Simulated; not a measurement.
# Rh: energy over volume and magnetic moment

How does the energy of Rh (P6_3/mmc, No. 194; 2 atoms in the cell) change over two coordinates at once? A grid of runs gives the map.

This is Rh in the hcp structure; at room conditions it is fcc.

Computed with an electronic-structure code (DFT PBE, scalar-relativistic, plane waves, PAW, unless a step's input says otherwise).

31 further runs of the same task are left out: 31 set aside as unsound or not needed. Runs told in other sessions of the task aren't counted.

### 1 Starting point

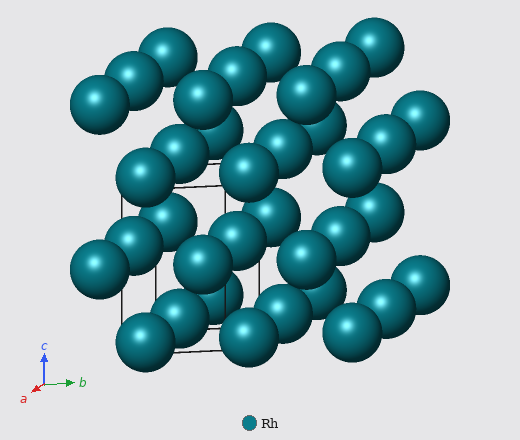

Start, viewed slightly off an axis; rhodium blue. 3×3×2 cells are drawn.

As a file:

```xyz
2
Lattice="2.7249 0.0000 0.0000 -1.3624 2.3598 0.0000 0.0000 0.0000 4.3851" Properties=species:S:1:pos:R:3 pbc="T T T"
Rh    1.3624    0.7866    3.2888
Rh    0.0000    1.5732    1.0963
```

It goes back to an entry of the Materials Project, which need not be the stable form.

This cell was relaxed beforehand with the same method: volume 14.10 Å³/atom, gap on the mesh none (metal).

### 2 The grid

The energy is mapped over volume and a fixed ferromagnetic moment.

The axes are (1) volume per atom: 7 values from 11.56 to 16.64 Å³; (2) total spin moment of the cell, held fixed: 9 values from 0.00 to 2.00 μB.

Nothing else is relaxed (shape and fractional coordinates fixed). Points are written as (first, second).

Below, 8 of the grid's runs; all are launched alike.

### 3 Point (13.25 Å³, 1.50 μB)

File input.yaml:

```yaml
crystal:
  lattice:
    - [2.6692693142, 0.0, 0.0]
    - [-1.3346346571, 2.3116550356, 0.0]
    - [0.0, 0.0, 4.2956488669]
  atoms:
    - { symbol: Rh, position: [0.6666666667, 0.3333333333, 0.75], spin: 0.75 }
    - { symbol: Rh, position: [0.3333333333, 0.6666666667, 0.25], spin: 0.75 }
basis:
  ecutwfc: 420
kpoints:
  mp_grid: { grid: [21, 21, 12] }
hamiltonian:
  xc: pbe
  pseudopotentials: { kind: paw, paw: { folder: soft_1 } }
scf:
  occupations: { method: gaussian, width: 0.15 }
  lower_state_search: "off"
output:
  forces: true
  stress: true
  eigenvalues: true
  populations: true
magnetization:
  spin_polarized: true
  initial_magnetization: 1.5
  spin_locking: { lock_magnetization: hard }
```

Run with:

```console
$ dft run input.yaml --threads 2 --pin off --max-ram 4096MiB --backend cpu --events-out ev --progress --plain --runs-dir out
```

Output (excerpt; [...] marks lines left out):

```text
Warning: output.stress: scf.convergence.dr2_threshold = 1e-7 eV (the SCF's general default) is looser than the 2e-10 eV advised for a printed stress (1e-10 eV for each atom of the cell: 2). What an SCF threshold leaves in a stress goes as its square root, and in the free energy as the [...]
Warning: RAYON_NUM_THREADS=2 ignored (pool sized by the plan → 2); use --threads N
[...]
Pseudopotentials: kind: paw
Pseudopotential: Rh, paw, valence charge 17, recommended cutoff 420 eV (normal), <dir>
Functional definition: PBE
[...]
Crystal: 2 atoms, lattice volume = 26.506 Å³
Basis set: ecut = 420 eV, 537 PW (Γ), exchange–correlation on 36×36×60 points (8 copies of the dense FFT grid, shifted against one another)
Bands: 22, of which v1, the nominal top of the filled ones, is band 17 counted from 1 (16 counted from 0)
Symmetry: 24 space group operations
Space group: P63/mmc (ITA 194), of the structure as read, at distance tolerance 3.0e-5 Å
Magnetic group: BNS 194.263 (UNI 1493), of the structure as read, at distance tolerance 3.0e-5 Å
k-points: 336 of 5292
[...]
Starting moments: Σ|m| = 1.5 μB on 2 of 2 sites
[...]
SCF iter   1: F=—  HF=-12806.386539 eV  |F-HF|=—  |Δ(HF+E_count)|=         —  Δρ=5.39e-2 (↑5.33e-2 ↓5.39e-2)  dr2=2.77e0  dr2_m=2.43e-2  M=1.500 μB ∫|m|=1.500 μB  β_m=0.30  ethr=3.10e-3  ⟨swp⟩=4.4  Hψ=55382  notcnv=0
[...]
SCF iter   8: F=-12805.573643 eV  HF=-12805.573643 eV  |F-HF|=1.60e-10  |Δ(HF+E_count)|=   4.97e-8  Δρ=1.28e-6 (↑1.28e-6 ↓1.07e-6)  dr2=1.35e-10  dr2_m=2.59e-10  M=1.500 μB ∫|m|=1.520 μB  ethr=2.94e-10  ⟨swp⟩=5.0  Hψ=47158  notcnv=0
[...]
SCF converged after 8 iterations
Stability checked in part: among states of this total moment the steps that led to this state did not find it unstable. No probe was made; neither looks for a lower state of another moment (fixed_total_moment; see scf.lower_state_search)
Magnetization: 1.5000 μB (17.7500 up, 16.2500 down)
Absolute magnetization: 1.5203 μB (∫|ρ↑−ρ↓|, with the PAW one-centre terms)
Spin contamination: 0.0035 ħ² per cell (⟨S²⟩ above its minimum at these occupations)
Per-site moments (μB) at R_I (Å): [(0.7397998664067501, 1.0904482053441416), (0.7397998664067499, 1.0904482053441416)]
Free energy (F): -12805.573643 eV
[...]
E sigma→0 (E₀):  -12805.556115 eV
Entropy (-TS):   -0.035057 eV (-17.529 meV/atom)
Fermi energy:    23.516850 (↑ 23.727819, ↓ 23.305881) eV
[...]
--- Forces (eV/Å), atoms counted from 1 ---
  atom   1  Rh     0.00000000    -0.00000000     0.00000000
  atom   2  Rh     0.00000000     0.00000000     0.00000000
[...]
--- Stress (GPa, compression-positive) ---
       22.120441       0.000000       0.000000
        0.000000      22.120441       0.000000
        0.000000       0.000000      23.067044
  P = ⅓ Tr σ = 22.4360 GPa (224.360 kbar)
--- Band table (eV; the first three rows and the last of 672) ---
  k-point 0 ↑: bands = ["-55.7427", "-55.6023", "-24.0288", "-23.2963", "-23.2963", "-23.1730", "-23.1730", "-23.1712", "15.2136", "16.8920", "20.1092", "20.1254", "20.1254", "20.6873", "20.6873", "21.2773", "21.2773", "23.4650", "23.4650", "24.2997", "32.5003", "39.2301"]
[...]
--- Löwdin populations: 2 sites ---
  site symbol       q [e]    m [muB]
     0     Rh     16.8927     0.7559
     1     Rh     16.8927     0.7559
  spilling = 0.006310 (of n_electrons = 34.000000)
```

Run time: 21 s. Hardware: 2 threads of Arm Neoverse N1, shared host; peak memory 0.51 GiB.

### 4 Grid point (11.56 Å³, 2.00 μB)

File input.yaml:

```yaml
crystal:
  lattice:
    - [2.5504655491, 0.0, 0.0]
    - [-1.2752327746, 2.208767957, 0.0]
    - [0.0, 0.0, 4.1044582456]
  atoms:
    - { symbol: Rh, position: [0.6666666667, 0.3333333333, 0.75], spin: 1.0 }
    - { symbol: Rh, position: [0.3333333333, 0.6666666667, 0.25], spin: 1.0 }
basis:
  ecutwfc: 420
kpoints:
  mp_grid: { grid: [21, 21, 12] }
hamiltonian:
  xc: pbe
  pseudopotentials: { kind: paw, paw: { folder: soft_1 } }
scf:
  occupations: { method: gaussian, width: 0.15 }
  lower_state_search: "off"
output:
  forces: true
  stress: true
  eigenvalues: true
  populations: true
magnetization:
  spin_polarized: true
  initial_magnetization: 2.0
  spin_locking: { lock_magnetization: hard }
```

Run with:

```console
$ dft run input.yaml --threads 2 --pin off --max-ram 4096MiB --backend cpu --events-out ev --progress --plain --runs-dir out
```

Output (excerpt; [...] marks lines left out):

```text
Warning: output.stress: scf.convergence.dr2_threshold = 1e-7 eV (the SCF's general default) is looser than the 2e-10 eV advised for a printed stress (1e-10 eV for each atom of the cell: 2). What an SCF threshold leaves in a stress goes as its square root, and in the free energy as the [...]
Warning: RAYON_NUM_THREADS=2 ignored (pool sized by the plan → 2); use --threads N
[...]
[... 3 set-up lines as earlier in the session ...]
[...]
Crystal: 2 atoms, lattice volume = 23.122 Å³
Basis set: ecut = 420 eV, 451 PW (Γ), exchange–correlation on 36×36×60 points (8 copies of the dense FFT grid, shifted against one another)
Bands: 22, of which v1, the nominal top of the filled ones, is band 17 counted from 1 (16 counted from 0)
[... 1 set-up line as earlier in the session ...]
Space group: P63/mmc (ITA 194), of the structure as read, at distance tolerance 2.8e-5 Å
Magnetic group: BNS 194.263 (UNI 1493), of the structure as read, at distance tolerance 2.8e-5 Å
k-points: 336 of 5292
[...]
Magnetization: 2.0000 μB (18.0000 up, 16.0000 down)
Absolute magnetization: 2.0078 μB (∫|ρ↑−ρ↓|, with the PAW one-centre terms)
Spin contamination: 0.0036 ħ² per cell (⟨S²⟩ above its minimum at these occupations)
Per-site moments (μB) at R_I (Å): [(0.9658943352962365, 1.0419145666860623), (0.9658943352962364, 1.0419145666860623)]
Free energy (F): -12804.269218 eV
[...]
E sigma→0 (E₀):  -12804.254769 eV
Entropy (-TS):   -0.028898 eV (-14.449 meV/atom)
Fermi energy:    27.796726 (↑ 28.289426, ↓ 27.304026) eV
[...]
--- Forces (eV/Å), atoms counted from 1 ---
  atom   1  Rh    -0.00000000     0.00000000     0.00000000
  atom   2  Rh     0.00000000     0.00000000    -0.00000000
[...]
--- Stress (GPa, compression-positive) ---
       92.263579      -0.000000      -0.000000
        0.000000      92.263579      -0.000000
       -0.000000      -0.000000      96.278249
  P = ⅓ Tr σ = 93.6018 GPa (936.018 kbar)
--- Band table (eV; the first three rows and the last of 672) ---
[... band rows left out ...]
[...]
--- Löwdin populations: 2 sites ---
  site symbol       q [e]    m [muB]
     0     Rh     16.8923     1.0023
     1     Rh     16.8923     1.0023
  spilling = 0.006336 (of n_electrons = 34.000000)
```

Wall time 21 s (2 threads of Arm Neoverse N1, shared host); peak memory 0.48 GiB.

### 5 The run at (12.41 Å³, 1.00 μB)

File input.yaml:

```yaml
crystal:
  lattice:
    - [2.6112187483, 0.0, 0.0]
    - [-1.3056093742, 2.2613817708, 0.0]
    - [0.0, 0.0, 4.202228227]
  atoms:
    - { symbol: Rh, position: [0.6666666667, 0.3333333333, 0.75], spin: 0.5 }
    - { symbol: Rh, position: [0.3333333333, 0.6666666667, 0.25], spin: 0.5 }
basis:
  ecutwfc: 420
kpoints:
  mp_grid: { grid: [21, 21, 12] }
hamiltonian:
  xc: pbe
  pseudopotentials: { kind: paw, paw: { folder: soft_1 } }
scf:
  occupations: { method: gaussian, width: 0.15 }
  lower_state_search: "off"
output:
  forces: true
  stress: true
  eigenvalues: true
  populations: true
magnetization:
  spin_polarized: true
  initial_magnetization: 1.0
  spin_locking: { lock_magnetization: hard }
```

Run with:

```console
$ dft run input.yaml --threads 2 --pin off --max-ram 4096MiB --backend cpu --events-out ev --progress --plain --runs-dir out
```

Output (excerpt; [...] marks lines left out):

```text
[...]
SCF converged after 8 iterations
Stability checked in part: among states of this total moment the steps that led to this state did not find it unstable. No probe was made; neither looks for a lower state of another moment (fixed_total_moment; see scf.lower_state_search)
Magnetization: 1.0000 μB (17.5000 up, 16.5000 down)
Absolute magnetization: 1.0106 μB (∫|ρ↑−ρ↓|, with the PAW one-centre terms)
Spin contamination: 0.0015 ħ² per cell (⟨S²⟩ above its minimum at these occupations)
Per-site moments (μB) at R_I (Å): [(0.49032135366886925, 1.0667334250352034), (0.4903213536688692, 1.0667334250352034)]
Free energy (F): -12805.309065 eV
[...]
E sigma→0 (E₀):  -12805.292737 eV
Entropy (-TS):   -0.032656 eV (-16.328 meV/atom)
Fermi energy:    25.600594 (↑ 25.770888, ↓ 25.430300) eV
[...]
--- Forces (eV/Å), atoms counted from 1 ---
  atom   1  Rh    -0.00000000     0.00000000     0.00000000
  atom   2  Rh     0.00000000    -0.00000000     0.00000000
[...]
--- Stress (GPa, compression-positive) ---
       46.749352       0.000000       0.000000
        0.000000      46.749352       0.000000
        0.000000       0.000000      48.581352
  P = ⅓ Tr σ = 47.3600 GPa (473.600 kbar)
--- Band table (eV; the first three rows and the last of 672) ---
  k-point 0 ↑: bands = ["-53.8612", "-53.6749", "-22.2541", "-21.3293", "-21.3293", "-21.1807", "-21.1770", "-21.1770", "16.7651", "18.3699", "21.8675", "21.8868", "21.8868", "22.5178", "22.5178", "23.1685", "23.1685", "25.5993", "25.5993", "26.2942", "35.3098", "41.2128"]
[...]
--- Löwdin populations: 2 sites ---
  site symbol       q [e]    m [muB]
     0     Rh     16.8907     0.5036
     1     Rh     16.8907     0.5036
  spilling = 0.006429 (of n_electrons = 34.000000)
```

Run time: 21 s. Hardware: 2 threads of Arm Neoverse N1, shared host; peak memory 0.5 GiB.

### 6 Point (13.25 Å³, 0.75 μB)

File input.yaml:

```yaml
crystal:
  lattice:
    - [2.6692693142, 0.0, 0.0]
    - [-1.3346346571, 2.3116550356, 0.0]
    - [0.0, 0.0, 4.2956488669]
  atoms:
    - { symbol: Rh, position: [0.6666666667, 0.3333333333, 0.75], spin: 0.375 }
    - { symbol: Rh, position: [0.3333333333, 0.6666666667, 0.25], spin: 0.375 }
basis:
  ecutwfc: 420
kpoints:
  mp_grid: { grid: [21, 21, 12] }
hamiltonian:
  xc: pbe
  pseudopotentials: { kind: paw, paw: { folder: soft_1 } }
scf:
  occupations: { method: gaussian, width: 0.15 }
  lower_state_search: "off"
output:
  forces: true
  stress: true
  eigenvalues: true
  populations: true
magnetization:
  spin_polarized: true
  initial_magnetization: 0.75
  spin_locking: { lock_magnetization: hard }
```

Run with:

```console
$ dft run input.yaml --threads 2 --pin off --max-ram 4096MiB --backend cpu --events-out ev --progress --plain --runs-dir out
```

Output (excerpt; [...] marks lines left out):

```text
[...]
SCF converged after 9 iterations
Stability checked in part: among states of this total moment the steps that led to this state did not find it unstable. No probe was made; neither looks for a lower state of another moment (fixed_total_moment; see scf.lower_state_search)
Magnetization: 0.7500 μB (17.3750 up, 16.6250 down)
Absolute magnetization: 0.7618 μB (∫|ρ↑−ρ↓|, with the PAW one-centre terms)
Spin contamination: 0.0010 ħ² per cell (⟨S²⟩ above its minimum at these occupations)
Per-site moments (μB) at R_I (Å): [(0.3709151220009545, 1.0904482053441416), (0.3709151220009545, 1.0904482053441416)]
Free energy (F): -12805.686495 eV
[...]
E sigma→0 (E₀):  -12805.668216 eV
Entropy (-TS):   -0.036558 eV (-18.279 meV/atom)
Fermi energy:    23.575613 (↑ 23.673678, ↓ 23.477548) eV
[...]
--- Forces (eV/Å), atoms counted from 1 ---
  atom   1  Rh     0.00000000    -0.00000000     0.00000000
  atom   2  Rh     0.00000000     0.00000000     0.00000000
[...]
--- Stress (GPa, compression-positive) ---
       19.294837      -0.000000       0.000000
        0.000000      19.294837       0.000000
        0.000000       0.000000      20.198521
  P = ⅓ Tr σ = 19.5961 GPa (195.961 kbar)
--- Band table (eV; the first three rows and the last of 672) ---
  k-point 0 ↑: bands = ["-55.6282", "-55.4875", "-23.9165", "-23.1695", "-23.1695", "-23.0566", "-23.0458", "-23.0458", "15.2387", "16.9698", "20.2144", "20.2411", "20.2411", "20.8065", "20.8065", "21.3908", "21.3908", "23.5878", "23.5878", "24.3112", "32.5803", "39.2543"]
[...]
--- Löwdin populations: 2 sites ---
  site symbol       q [e]    m [muB]
     0     Rh     16.8919     0.3784
     1     Rh     16.8919     0.3784
  spilling = 0.006357 (of n_electrons = 34.000000)
```

Run time: 24 s. Hardware: 2 threads of Arm Neoverse N1, shared host; peak memory 0.51 GiB.

### 7 Grid point (14.10 Å³, 0.00 μB)

File input.yaml:

```yaml
crystal:
  lattice:
    - [2.7248648789, 0.0, 0.0]
    - [-1.3624324395, 2.359802207, 0.0]
    - [0.0, 0.0, 4.3851186793]
  atoms:
    - { symbol: Rh, position: [0.6666666667, 0.3333333333, 0.75] }
    - { symbol: Rh, position: [0.3333333333, 0.6666666667, 0.25] }
basis:
  ecutwfc: 420
kpoints:
  mp_grid: { grid: [21, 21, 12] }
hamiltonian:
  xc: pbe
  pseudopotentials: { kind: paw, paw: { folder: soft_1 } }
scf:
  occupations: { method: gaussian, width: 0.15 }
  lower_state_search: "off"
output:
  forces: true
  stress: true
  eigenvalues: true
```

Run with:

```console
$ dft run input.yaml --threads 2 --pin off --max-ram 4096MiB --backend cpu --events-out ev --progress --plain --runs-dir out
```

Output (excerpt; [...] marks lines left out):

```text
Warning: RAYON_NUM_THREADS=2 ignored (pool sized by the plan → 2); use --threads N
[...]
[... 3 set-up lines as earlier in the session ...]
[...]
Crystal: 2 atoms, lattice volume = 28.197 Å³
Basis set: ecut = 420 eV, 549 PW (Γ), exchange–correlation on 40×40×60 points (8 copies of the dense FFT grid, shifted against one another)
Bands: 21, of which v1, the nominal top of the filled ones, is band 17 counted from 1 (16 counted from 0)
[... 2 set-up lines as earlier in the session ...]
k-points: 336 of 5292
[...]
SCF iter   1: F=—  HF=-12806.738956 eV  |F-HF|=—  |Δ(HF+E_count)|=         —  Δρ=1.06e-1  dr2=3.12e0  ethr=3.10e-3  ⟨swp⟩=4.4  Hψ=26482  notcnv=0
[...]
SCF iter   6: F=-12805.816857 eV  HF=-12805.816857 eV  |F-HF|=6.02e-8  |Δ(HF+E_count)|=   8.47e-7  Δρ=2.68e-5  dr2=9.14e-8  ethr=2.94e-10  ⟨swp⟩=2.9  Hψ=30198  notcnv=0
the search or the solves at the SCF's close seem to have found levels that the self-consistency loop had missed (the run counts 1). By its estimate they hold under 1e-12 electrons; where the run keeps them, the occupations were computed again with them
[...]
SCF converged after 6 iterations
Free energy (F): -12805.816857 eV
[...]
E sigma→0 (E₀):  -12805.797998 eV
Entropy (-TS):   -0.037716 eV (-18.858 meV/atom)
Fermi energy:    21.801031 eV
[...]
--- Forces (eV/Å), atoms counted from 1 ---
  atom   1  Rh     0.00000000     0.00000000     0.00000000
  atom   2  Rh    -0.00000000    -0.00000000     0.00000000
[...]
--- Stress (GPa, compression-positive) ---
       -0.064993       0.000000       0.000000
        0.000000      -0.064993       0.000000
        0.000000       0.000000       0.487369
  P = ⅓ Tr σ = 0.1191 GPa (1.191 kbar)
--- Band table (eV; the first three rows and the last of 336) ---
[... band rows left out ...]
[...]
```

It took 9.9 s on 2 threads of Arm Neoverse N1, shared host; peak memory 0.41 GiB.

### 8 Grid point (14.94 Å³, 0.75 μB)

File input.yaml:

```yaml
crystal:
  lattice:
    - [2.7782838484, 0.0, 0.0]
    - [-1.3891419242, 2.4060643917, 0.0]
    - [0.0, 0.0, 4.4710857021]
  atoms:
    - { symbol: Rh, position: [0.6666666667, 0.3333333333, 0.75], spin: 0.375 }
    - { symbol: Rh, position: [0.3333333333, 0.6666666667, 0.25], spin: 0.375 }
basis:
  ecutwfc: 420
kpoints:
  mp_grid: { grid: [21, 21, 12] }
hamiltonian:
  xc: pbe
  pseudopotentials: { kind: paw, paw: { folder: soft_1 } }
scf:
  occupations: { method: gaussian, width: 0.15 }
  lower_state_search: "off"
output:
  forces: true
  stress: true
  eigenvalues: true
  populations: true
magnetization:
  spin_polarized: true
  initial_magnetization: 0.75
  spin_locking: { lock_magnetization: hard }
```

Run with:

```console
$ dft run input.yaml --threads 2 --pin off --max-ram 4096MiB --backend cpu --events-out ev --progress --plain --runs-dir out
```

Output (excerpt; [...] marks lines left out):

```text
[...]
SCF converged after 9 iterations
Stability checked in part: among states of this total moment the steps that led to this state did not find it unstable. No probe was made; neither looks for a lower state of another moment (fixed_total_moment; see scf.lower_state_search)
Magnetization: 0.7500 μB (17.3750 up, 16.6250 down)
Absolute magnetization: 0.7706 μB (∫|ρ↑−ρ↓|, with the PAW one-centre terms)
Spin contamination: 0.0015 ħ² per cell (⟨S²⟩ above its minimum at these occupations)
Per-site moments (μB) at R_I (Å): [(0.3760207975069671, 1.134982753672705), (0.3760207975069672, 1.134982753672705)]
Free energy (F): -12805.726961 eV
[...]
E sigma→0 (E₀):  -12805.704544 eV
Entropy (-TS):   -0.044834 eV (-22.417 meV/atom)
Fermi energy:    20.187871 (↑ 20.239931, ↓ 20.135812) eV
[...]
--- Forces (eV/Å), atoms counted from 1 ---
  atom   1  Rh     0.00000000    -0.00000000     0.00000000
  atom   2  Rh     0.00000000     0.00000000     0.00000000
[...]
--- Stress (GPa, compression-positive) ---
      -11.831205       0.000000       0.000000
        0.000000     -11.831205      -0.000000
        0.000000      -0.000000     -12.052561
  P = ⅓ Tr σ = -11.9050 GPa (-119.050 kbar)
--- Band table (eV; the first three rows and the last of 672) ---
  k-point 0 ↑: bands = ["-58.6462", "-58.5632", "-26.7893", "-26.2901", "-26.2901", "-26.2227", "-26.2065", "-26.2065", "12.7456", "14.5885", "17.3853", "17.4182", "17.4182", "17.8784", "17.8784", "18.3580", "18.3580", "20.1763", "20.1763", "21.0684", "28.0244", "35.8862"]
[...]
--- Löwdin populations: 2 sites ---
  site symbol       q [e]    m [muB]
     0     Rh     16.8958     0.3796
     1     Rh     16.8958     0.3796
  spilling = 0.006129 (of n_electrons = 34.000000)
```

Wall time 28 s (2 threads of Arm Neoverse N1, shared host); peak memory 0.54 GiB.

(Part 1 of 2 ends here.)
